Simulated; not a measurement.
In doubt: masses and optical values from hybrid runs of this build are listed as unsure (in some of the runs), which bears on the screening that GW takes from such a start.

SrHfO3 (Pm-3m), computed twice by G0W0.

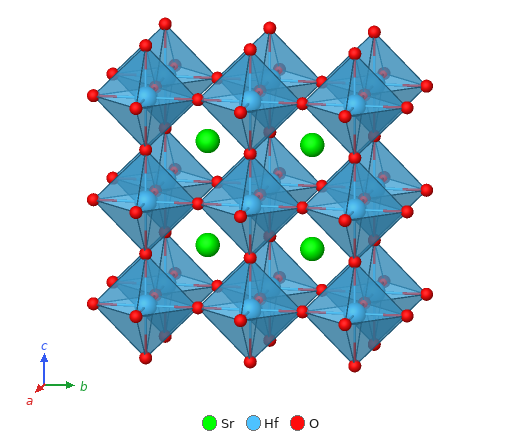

The structure (strontium green, hafnium blue, oxygen red). 1×2×2 cells are drawn. Some periodic images of atoms are drawn too.

The structure is cubic, space group Pm-3m (No. 221). The conventional cell has a = 4.114 Å, b = 4.114 Å, c = 4.114 Å, α = 90.00°, β = 90.00°, γ = 90.00°. Sr has 12 O at 2.91 Å nearest. Hf has 6 O at 2.06 Å nearest. O has 2 Hf at 2.06 Å and 4 Sr at 2.91 Å nearest. Farther neighbours and most contacts between anions are not listed.

```cif
data_structure
_symmetry_space_group_name_H-M 'P 1'
_symmetry_Int_Tables_number 1
_cell_length_a 4.1138
_cell_length_b 4.1138
_cell_length_c 4.1138
_cell_angle_alpha 90.000
_cell_angle_beta 90.000
_cell_angle_gamma 90.000
_cell_volume 69.62
loop_
_atom_site_label
_atom_site_type_symbol
_atom_site_fract_x
_atom_site_fract_y
_atom_site_fract_z
_atom_site_occupancy
Sr1 Sr 0.50000 0.50000 0.50000 1
Hf2 Hf 0.00000 0.00000 0.00000 1
O3 O 0.50000 0.00000 0.00000 1
O4 O 0.00000 0.50000 0.00000 1
O5 O 0.00000 0.00000 0.50000 1
```

The cell and positions come from the Crystallography Open Database and are kept as given unless a step says otherwise. Spin-orbit coupling is left out unless a run names it. PAW set soft_1, made with PBE.

The first (start LDA, 4×4×4 mesh, 256 empty bands, screening to 138 eV; 1 × NVIDIA H100 80GB HBM3 (shared by 6 runs) with 3 threads of AMD EPYC 7R13 (Zen 3), shared host) gave, on its mesh: starting gap 3.64 eV, G0W0 gap 5.42 eV, RPA ε∞ (mean) 4.44, 21 s.

Q: The second changes start from LDA to HSE06. What does it give?

It gave: starting gap 5.37 eV, G0W0 gap 6.02 eV, RPA ε∞ (mean) 3.45, 36 s. The G0W0 gap moves by +0.60 eV, +1.73 eV from the start and −1.12 eV from the correction. Σc changes by −0.37 eV at the valence top and +0.35 eV at the conduction bottom, and Σx − Vxc between them by −1.84 eV.

Limits: not at the basis limit; no spin-orbit coupling; coarse k mesh.

[Paths, hosts, dates, memory and timing lines, banners, echoed tables and standing remarks are left out of the program output.]

[Logs are printed without paths, hosts, clocks, repeated set-up lines and the standing remarks that a program may print on its own settings, such as how far it seeks lower states.]

[Runs of the session that timed out or met a known fault of the program may be left out.]

[Cells called generated may have been cut or substituted from an entry of the Crystallography Open Database or the Materials Project.]

[Hosts, paths, dates, database ids (printed as entryN), source tags and the programs' standing remarks are cut or masked in the printed files.]
